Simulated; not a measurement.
# BAs: one crystal, several gaps

BAs, cubic, space group F4̄3m (No. 216), a = 4.809 Å. Every run used the same cell, in the unnamed code. It was relaxed with PBE.

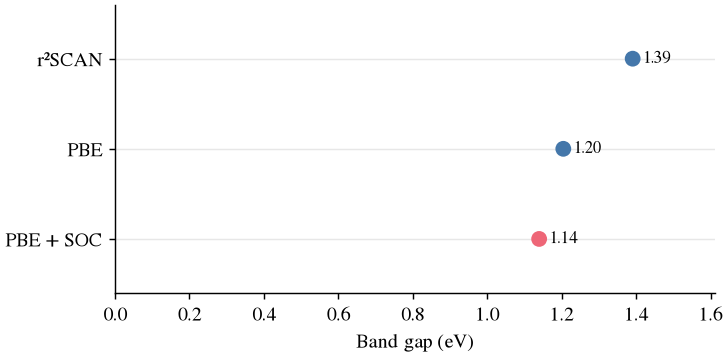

PBE + SOC gives the smallest gap, 1.14 eV, and r²SCAN the largest, 1.39 eV. Spin–orbit coupling (SOC) lowers the gap of PBE by 0.06 eV. All place the valence top at Γ and the conduction bottom between Γ and X.

Values given without a source come from calculations.

Wall times in the study that this comes from, which may hold more runs than are used here (BAs, 2 atoms), all on 2 threads of AMD EPYC 9R45 (Zen 5), shared host:

| program | run | level | k-mesh | cutoff | dense mesh | runs | wall time |
| --- | --- | --- | --- | --- | --- | --- | --- |
| unnamed code | SCF | PBE | 6×6×6 | 420 eV | – | 1 | 0.22 s |
| unnamed code | cell relaxation | PBE | 10×10×10 | 420 eV | – | 2 | 1.6 to 1.8 s each |
| unnamed code | SCF, dense-mesh levels and bands, from a saved state | PBE | 10×10×10 | 420 eV | 24×24×24 | 1 | 2.2 s |
| unnamed code | SCF and states at listed k-points, from a saved state | PBE | 10×10×10 | 420 eV | – | 3 | 0.54 to 0.83 s each |
| BoltzTraP2 | BoltzTraP2 interpolation and integration | PBE | – | – | 24×24×24 | 1 | 7.9 s |
| unnamed code | SCF and states at listed k-points | PBE | 8×8×8 | 420 eV | – | 4 | 0.4 to 0.61 s each |
| unnamed code | relaxation of atoms and states at listed k-points | PBE | 8×8×8 | 420 eV | – | 2 | 1.5 s each |
| unnamed code | DFPT phonons | PBE | 10×10×10 | 420 eV | – | 1 | 10 s |
| unnamed code | SCF | PBE, spin-orbit | 10×10×10 | 420 eV | – | 1 | 1.3 s |
| unnamed code | SCF, dense-mesh levels and bands, from a saved state | PBE, spin-orbit | 10×10×10 | 420 eV | 20×20×20 | 1 | 7.1 s |
| unnamed code | SCF and states at listed k-points, from a saved state | PBE, spin-orbit | 10×10×10 | 420 eV | – | 2 | 1.9 to 3.4 s each |
| BoltzTraP2 | BoltzTraP2 interpolation and integration | PBE, spin-orbit | – | – | 20×20×20 | 1 | 6.3 s |
